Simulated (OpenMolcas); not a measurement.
Multiconfigurational calculation, with input and output: Cr³⁺

- system: Cr³⁺, among 5 point charges of −1 e at 1.72 Å, square pyramid (C4v), axial distortion 0.89, whose field is part of the energies.
- method: state-averaged CASSCF, active space 3 electrons in the shell 3d, basis ANO-RCC-VTZP, DKH2 scalar Hamiltonian, spin-orbit coupling by RASSI with atomic mean-field integrals (OpenMolcas)

Input file:
```
&GATEWAY
Coord
1

Cr 0.0 0.0 0.0
Basis=ANO-RCC-VTZP
Group=NoSym
NoMove
AngMom=0.0 0.0 0.0
AMFI
XField
5 Angstrom 0
1.720000 0.000000 0.000000 -1.000000
0.000000 1.720000 0.000000 -1.000000
-1.720000 0.000000 0.000000 -1.000000
0.000000 -1.720000 0.000000 -1.000000
0.000000 0.000000 1.530800 -1.000000
&SEWARD
&RASSCF
FileOrb=start.orb
Symmetry=1
Spin=4
nActEl=3 0 0
Inactive=9
Ras2=5
CIRoot=10 10 1
SDav=10
CIMx=300
Iter=120 100
PrWF=0.3
OrbListing=Nothing
MaxOrb=0
>>> COPY $Project.JobIph JOB001
&RASSCF
FileOrb=start.orb
Symmetry=1
Spin=2
nActEl=3 0 0
Inactive=9
Ras2=5
CIRoot=40 40 1
SDav=40
CIMx=300
Iter=120 100
PrWF=0.3
OrbListing=Nothing
MaxOrb=0
>>> COPY $Project.JobIph JOB002
&RASSI
NrOfJobIphs=2 10 40
1 2 3 4 5 6 7 8 9 10
1 2 3 4 5 6 7 8 9 10 11 12 13 14 15 16 17 18 19 20 21 22 23 24 25 26 27
28 29 30 31 32 33 34 35 36 37 38 39 40
IphNames
JOB001
JOB002
EJob
SpinOrbit
DIPRint=1.0
SOCoupling=1000.0
Subsets=2
Property=9
'ANGMOM' 1 'ANGMOM' 2 'ANGMOM' 3 'MLTPL  1' 1 'MLTPL  1' 2 'MLTPL  1' 3
'AMFI' 1 'AMFI' 2 'AMFI' 3
SOProperty=3
'ANGMOM' 1 'ANGMOM' 2 'ANGMOM' 3
```

The file start.orb holds starting orbitals from an earlier step. A driver script formed the levels outside the program, from RASSI's spin-orbit matrix and the active-space energies, averaged over the components of each term or state.

Hardware: 1 thread of Arm Neoverse V1, 24 GiB of memory available, shared host.

Run as:
```bash
OMP_NUM_THREADS=1 MOLCAS_MEM=1689 MOLCAS_PROJECT=a pymolcas a.inp > a.log  # once for each step of the input, in one work folder
```

The program's output (extracts):
```
--- SEWARD ---
Basis set label: CR.ANO-RCC...6S5P3D2F1G.

      Electronic valence basis set:
      ------------------
      Associated Effective Charge  24.000000 au
      Associated Actual Charge     24.000000 au
      Nuclear Model: Point charge

      Shell  nPrim  nBasis  Cartesian Spherical Contaminant
         s      21       6        X
         p      15       5        X
         d      10       3                 X
         f       6       2                 X
         g       4       1                 X
                  Relativistic Douglas-Kroll-Hess integrals:
                    - DKH order of Hamiltonian: 2
                    - DKH order of Properties : 0
                  Atomic mean-field integrals
--- RASSCF ---
Wave function specifications:
      -----------------------------

      Number of closed shell electrons          18
      Number of electrons in active shells       3
      Max number of holes in RAS1 space          0
      Max nr of electrons in RAS3 space          0
      Number of inactive orbitals                9
      Number of active orbitals                  5
      Number of secondary orbitals              45
      Spin quantum number                      1.5
      State symmetry                             1
Orbital specifications:
      -----------------------

      Symmetry species                           1
                                                 a
      Frozen orbitals                            0
      Inactive orbitals                          9
      Active orbitals                            5
      RAS1 orbitals                              0
      RAS2 orbitals                              5
      RAS3 orbitals                              0
      Secondary orbitals                        45
      Deleted orbitals                           0
      Number of basis functions                 59
      Number of CSFs                            10
      Number of root(s) required                10
      Iter CI   SX   CI       RASSCF       Energy    max ROT     max BLB   max BLB  Level Ln srch  Step   QN
          iter iter root      energy       change     param      element    value   shift minimum  type update
 Nr of preliminary CI iterations:   1
      Total energies have been shifted. Add                -1000.00 au
        1   1   15    0   -52.23574457    0.00E+00   2.34E-01*   7  21 1 -3.86E-01*  0.12   0.00    SX    NO
        2   1   15    0   -52.47852846   -2.43E-01*  3.85E-02    9  23 1  1.90E-01*  0.39   0.00    SX    NO
        3   1   15    0   -52.49742063   -1.89E-02* -1.77E-02    7  21 1 -4.22E-02*  0.30   0.00    SX    NO
        4   1   14    0   -52.49908312   -1.66E-03* -5.98E-03    9  23 1  1.93E-02*  0.33   0.00    SX    NO
        5   1   13    0   -52.49929531   -2.12E-04* -1.59E-03    8  22 1 -5.97E-03*  0.32   0.75    QN   YES
        6   1   10    0   -52.49932522   -2.99E-05* -3.66E-04    9  12 1  2.22E-04*  0.32   1.02    QN   YES
        7   1   10    0   -52.49932543   -2.13E-07* -1.29E-04    9  23 1  6.40E-05   0.32   1.36    QN   YES
        8   1    7    0   -52.49932545   -2.07E-08*  1.32E-05    7  21 1 -5.50E-06   0.32   0.99    QN   YES
        9   1    5    0   -52.49932545   -1.98E-10   1.84E-06    6  16 1 -1.79E-06   0.32   0.94    QN   YES
      Convergence after  9 iterations
       10   1    5    0   -52.49932545   -1.32E-11   1.84E-06    8  11 1 -5.72E-07   0.32   0.94    QN   YES
      Natural orbitals and occupation numbers for root  1
      sym 1:   1.000000   1.000000  -0.000000   1.000000   0.000000
      Natural orbitals and occupation numbers for root  2
      sym 1:   1.000000   0.048302   0.951698   0.951698   0.048302
      Natural orbitals and occupation numbers for root  3
      sym 1:   1.000000   0.951698   0.048302   0.048302   0.951698
::    RASSCF root number  1 Total energy:  -1052.54255879
::    RASSCF root number  2 Total energy:  -1052.52989965
::    RASSCF root number  3 Total energy:  -1052.52989965
::    RASSCF root number  4 Total energy:  -1052.52315876
::    RASSCF root number  5 Total energy:  -1052.51549177
::    RASSCF root number  6 Total energy:  -1052.51323510
::    RASSCF root number  7 Total energy:  -1052.51323510
::    RASSCF root number  8 Total energy:  -1052.45179998
::    RASSCF root number  9 Total energy:  -1052.43698787
::    RASSCF root number 10 Total energy:  -1052.43698787
--- RASSCF ---
Wave function specifications:
      -----------------------------

      Number of closed shell electrons          18
      Number of electrons in active shells       3
      Max number of holes in RAS1 space          0
      Max nr of electrons in RAS3 space          0
      Number of inactive orbitals                9
      Number of active orbitals                  5
      Number of secondary orbitals              45
      Spin quantum number                      0.5
      State symmetry                             1
Orbital specifications:
      -----------------------

      Symmetry species                           1
                                                 a
      Frozen orbitals                            0
      Inactive orbitals                          9
      Active orbitals                            5
      RAS1 orbitals                              0
      RAS2 orbitals                              5
      RAS3 orbitals                              0
      Secondary orbitals                        45
      Deleted orbitals                           0
      Number of basis functions                 59
      Number of CSFs                            40
      Number of root(s) required                40
      Iter CI   SX   CI       RASSCF       Energy    max ROT     max BLB   max BLB  Level Ln srch  Step   QN
          iter iter root      energy       change     param      element    value   shift minimum  type update
 Nr of preliminary CI iterations:   1
      Total energies have been shifted. Add                -1000.00 au
        1   1   15    0   -52.38422708    0.00E+00  -1.75E-02   11  28 1 -1.23E-02*  0.31   0.00    SX    NO
        2   1   13    0   -52.38518815   -9.61E-04* -1.35E-03    7  23 1 -1.23E-02*  0.29   0.00    SX    NO
        3   1   13    0   -52.38525691   -6.88E-05*  1.31E-03    7  23 1  1.81E-03*  0.29   0.00    SX    NO
        4   1   11    0   -52.38526470   -7.79E-06* -3.21E-04    9  22 1 -1.39E-03*  0.29   0.00    SX    NO
        5   1   10    0   -52.38526569   -9.93E-07*  1.18E-04    7  23 1  3.61E-04*  0.29   0.76    QN   YES
        6   1    8    0   -52.38526585   -1.55E-07* -3.41E-05    6  16 1 -1.97E-05   0.29   1.06    QN   YES
        7   1    7    0   -52.38526585   -3.10E-09   1.10E-05    8  21 1 -7.89E-06   0.29   1.24    QN   YES
      Convergence after  7 iterations
        8   1    7    0   -52.38526585   -1.83E-10   1.10E-05    7  20 1 -6.44E-07   0.29   1.24    QN   YES
      Natural orbitals and occupation numbers for root  1
      sym 1:   0.798804   0.949551   0.079519   0.222574   0.949551
      Natural orbitals and occupation numbers for root  2
      sym 1:   0.157677   1.102439   0.856754   0.618638   0.264492
      Natural orbitals and occupation numbers for root  3
      sym 1:   0.264492   1.102439   0.856754   0.618638   0.157677
::    RASSCF root number  1 Total energy:  -1052.45561279
::    RASSCF root number  2 Total energy:  -1052.45323589
::    RASSCF root number  3 Total energy:  -1052.45323589
::    RASSCF root number  4 Total energy:  -1052.45313639
::    RASSCF root number  5 Total energy:  -1052.45062519
::    RASSCF root number  6 Total energy:  -1052.44634259
::    RASSCF root number  7 Total energy:  -1052.44376181
::    RASSCF root number  8 Total energy:  -1052.44376181
::    RASSCF root number  9 Total energy:  -1052.44251555
::    RASSCF root number 10 Total energy:  -1052.43264361
::    RASSCF root number 11 Total energy:  -1052.43264361
::    RASSCF root number 12 Total energy:  -1052.43073215
::    RASSCF root number 13 Total energy:  -1052.42996374
::    RASSCF root number 14 Total energy:  -1052.42308383
::    RASSCF root number 15 Total energy:  -1052.41996774
::    RASSCF root number 16 Total energy:  -1052.41996774
::    RASSCF root number 17 Total energy:  -1052.41471002
::    RASSCF root number 18 Total energy:  -1052.41302143
::    RASSCF root number 19 Total energy:  -1052.41302143
::    RASSCF root number 20 Total energy:  -1052.41257715
::    RASSCF root number 21 Total energy:  -1052.41105224
::    RASSCF root number 22 Total energy:  -1052.40929355
::    RASSCF root number 23 Total energy:  -1052.40929355
::    RASSCF root number 24 Total energy:  -1052.40259675
::    RASSCF root number 25 Total energy:  -1052.40123027
::    RASSCF root number 26 Total energy:  -1052.39180636
::    RASSCF root number 27 Total energy:  -1052.39180636
::    RASSCF root number 28 Total energy:  -1052.38471024
::    RASSCF root number 29 Total energy:  -1052.34339440
::    RASSCF root number 30 Total energy:  -1052.34202495
--- RASSI ---
SPIN-FREE ENERGIES:
  (Shifted by EMIN (a.u.) =      -1052.5425587920)

 SF State       Relative EMIN(au)   Rel lowest level(eV)    D:o, cm**(-1)      L_eff

     1             0.0000000000        0.0000000000              0.0000         3.0
     2             0.0126591434        0.3444728399           2778.3608         3.0
     3             0.0126591434        0.3444728399           2778.3608         3.0
     4             0.0194000327        0.5279017837           4257.8150         3.0
     5             0.0270670170        0.7365310543           5940.5236         2.9
     6             0.0293236889        0.7979382240           6435.8058         3.0
     7             0.0293236889        0.7979382240           6435.8058         3.0
    11             0.0869460010        2.3659212169          19082.4415         4.0
    12             0.0893229031        2.4306000179          19604.1112         4.0
    13             0.0893229031        2.4306000179          19604.1112         4.0
    14             0.0894223997        2.4333074562          19625.9482         4.0
     8             0.0907588139        2.4696731412          19919.2572         1.2
    15             0.0919336011        2.5016407294          20177.0932         4.1
    16             0.0962161979        2.6181761230          21117.0146         4.0
    17             0.0987969791        2.6884027576          21683.4306         4.0
    18             0.0987969791        2.6884027576          21683.4306         4.0
    19             0.1000432424        2.7223153115          21956.9538         4.0
     9             0.1055709232        2.8727311663          23170.1394         1.0
    10             0.1055709232        2.8727311663          23170.1394         1.0
    20             0.1099151855        2.9909445680          24123.5948         4.1
    21             0.1099151855        2.9909445680          24123.5948         4.1
    22             0.1118266437        3.0429579955          24543.1114         4.8
    23             0.1125950472        3.0638673189          24711.7565         4.4
    24             0.1194749600        3.2510792834          26221.7228         4.1
    25             0.1225910538        3.3358725151          26905.6263         3.2
    26             0.1225910538        3.3358725151          26905.6263         3.2
    27             0.1278487734        3.4789423535          28059.5624         1.7
    28             0.1295373589        3.5248911067          28430.1641         4.4
    29             0.1295373589        3.5248911067          28430.1641         4.4
    30             0.1299816441        3.5369807231          28527.6734         4.0
    31             0.1315065478        3.5784754655          28862.3511         3.0
    32             0.1332652430        3.6263319997          29248.3401         4.4
    33             0.1332652430        3.6263319997          29248.3401         4.4
    34             0.1399620403        3.8085611386          30718.1172         3.4
    35             0.1413285234        3.8457450374          31018.0256         4.8
    36             0.1507524340        4.1021827082          33086.3349         3.5
    37             0.1507524340        4.1021827082          33086.3349         3.5
    38             0.1578485544        4.2952779831          34643.7533         3.5
    39             0.1991643922        5.4195392025          43711.5316         3.0
    40             0.2005338453        5.4568039198          44012.0918         3.0
Eigenvalues of complex Hamiltonian:
   -----------------------------------
  (Shifted by EMIN (a.u.) =      -1052.5425587920)

 SO State       Relative EMIN(au)   Rel lowest level(eV)    D:o, cm**(-1)     J-value

     1            -0.0002459445        0.0000000000              0.0000         2.6
     2            -0.0002459445        0.0000000000              0.0000         2.6
     3            -0.0002057380        0.0010940751              8.8243         2.5
     4            -0.0002057380        0.0010940751              8.8243         2.5
     5             0.0115531087        0.3210685945           2589.5929         2.2
     6             0.0115531087        0.3210685945           2589.5929         2.2
     7             0.0123507858        0.3427744935           2764.6627         2.7
     8             0.0123507858        0.3427744935           2764.6627         2.7
     9             0.0129808980        0.3599207205           2902.9564         2.6
    10             0.0129808980        0.3599207205           2902.9564         2.6
    11             0.0135219954        0.3746447301           3021.7135         2.3
    12             0.0135219954        0.3746447301           3021.7135         2.3
    13             0.0191124981        0.5267700593           4248.6871         2.6
    14             0.0191124981        0.5267700593           4248.6871         2.6
    15             0.0193443546        0.5330791956           4299.5737         2.5
    16             0.0193443546        0.5330791956           4299.5737         2.5
    17             0.0264331392        0.7259748527           5855.3821         2.6
    18             0.0264331392        0.7259748527           5855.3821         2.6
    19             0.0266784031        0.7326488234           5909.2113         2.7
    20             0.0266784031        0.7326488234           5909.2113         2.7
    21             0.0292270647        0.8020014369           6468.5778         2.9
    22             0.0292270647        0.8020014369           6468.5778         2.9
    23             0.0295650277        0.8111978796           6542.7521         2.8
    24             0.0295650277        0.8111978796           6542.7521         2.8
    25             0.0297583588        0.8164586875           6585.1834         3.6
    26             0.0297583588        0.8164586875           6585.1834         3.6
    27             0.0302221306        0.8290785591           6686.9695         3.6
    28             0.0302221306        0.8290785591           6686.9695         3.6
    29             0.0866282374        2.3639669202          19066.6791         3.3
    30             0.0866282374        2.3639669202          19066.6791         3.3
    31             0.0884372044        2.4131914199          19463.7014         3.4
    32             0.0884372044        2.4131914199          19463.7014         3.4
    33             0.0896947127        2.4474099628          19739.6926         3.8
    34             0.0896947127        2.4474099628          19739.6926         3.8
    35             0.0897940973        2.4501143551          19761.5050         3.9
    36             0.0897940973        2.4501143551          19761.5050         3.9
    37             0.0906508502        2.4734277899          19949.5405         2.1
    38             0.0906508502        2.4734277899          19949.5405         2.1
    39             0.0906558780        2.4735646033          19950.6440         1.9
    40             0.0906558780        2.4735646033          19950.6440         1.9
    41             0.0917076064        2.5021835912          20181.4717         2.4
Weights of the five most important spin-orbit-free states for each spin-orbit state.

 SO State  Total energy (au)           Spin-free states, spin, and weights
 -------------------------------------------------------------------------------------------------------
    1        -0.000246       1 1.5  0.9833    2 1.5  0.0079    3 1.5  0.0079    4 1.5  0.0005   19 0.5  0.0001
    2        -0.000246       1 1.5  0.9833    3 1.5  0.0079    2 1.5  0.0079    4 1.5  0.0005   19 0.5  0.0001
    3        -0.000206       1 1.5  0.9891    4 1.5  0.0046    2 1.5  0.0029    3 1.5  0.0029    6 1.5  0.0001
    4        -0.000206       1 1.5  0.9891    4 1.5  0.0046    3 1.5  0.0029    2 1.5  0.0029    7 1.5  0.0001
    5         0.011553       2 1.5  0.4943    3 1.5  0.4943    1 1.5  0.0055    7 1.5  0.0026    6 1.5  0.0026
    6         0.011553       2 1.5  0.4943    3 1.5  0.4943    1 1.5  0.0055    7 1.5  0.0026    6 1.5  0.0026
    7         0.012351       3 1.5  0.4932    2 1.5  0.4932    1 1.5  0.0101    5 1.5  0.0023    6 1.5  0.0003
    8         0.012351       3 1.5  0.4932    2 1.5  0.4932    1 1.5  0.0101    5 1.5  0.0023    7 1.5  0.0003
    9         0.012981       2 1.5  0.4940    3 1.5  0.4940    1 1.5  0.0057    5 1.5  0.0047    6 1.5  0.0005
   10         0.012981       2 1.5  0.4940    3 1.5  0.4940    1 1.5  0.0057    5 1.5  0.0047    7 1.5  0.0005
   11         0.013522       2 1.5  0.4951    3 1.5  0.4951    6 1.5  0.0032    7 1.5  0.0032    5 1.5  0.0028
   12         0.013522       3 1.5  0.4951    2 1.5  0.4951    6 1.5  0.0032    7 1.5  0.0032    5 1.5  0.0028
```

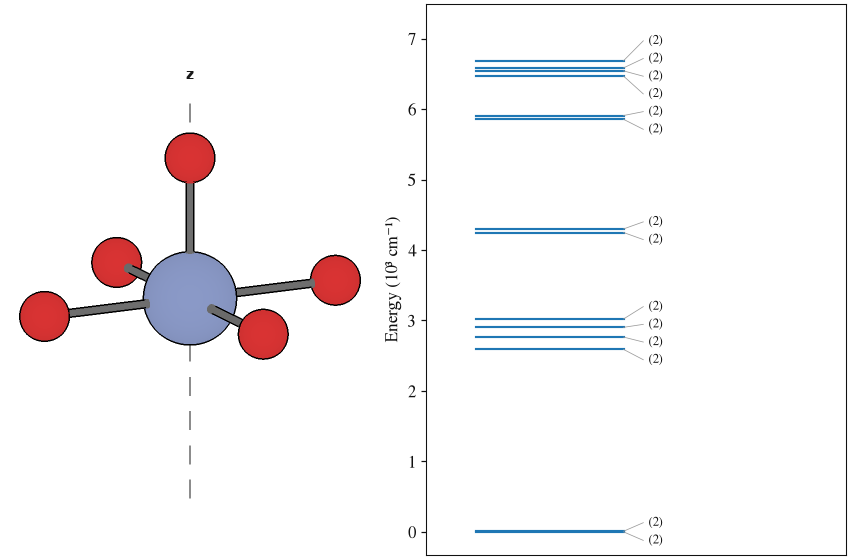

*Cr³⁺ (3d³) among 5 point charges of −1 e at 1.72 Å, arranged as: square pyramid (C4v), axial distortion 0.89, with its levels. Labels give the representation in O, Td, D4 or D3 as the site allows (double group for half-integer spin) where it could be assigned and, in brackets, the degeneracy; spin-free states, where drawn, share the zero of the spin-orbit levels.*

The ground level is a Kramers doublet, 100 % from states of spin multiplicity 4. Its principal g values are 1.82, 3.48 and 3.48, easy-plane. The next level lies at 8.8 cm⁻¹.

Results in brief:

```tsv
quantity	value
outcome	converged
energy of the lowest spin-free term	−1052.54256 hartree
energy of the lowest spin-orbit level	−1052.54280 hartree
largest spread among components of a term	0.0 cm⁻¹
wall time	11 s
```

Remarks:

Without dynamic correlation the splittings between terms come out too large, often by 20 to 50 %. Caveats: point charges lack covalency, field too small at true ligand charges.
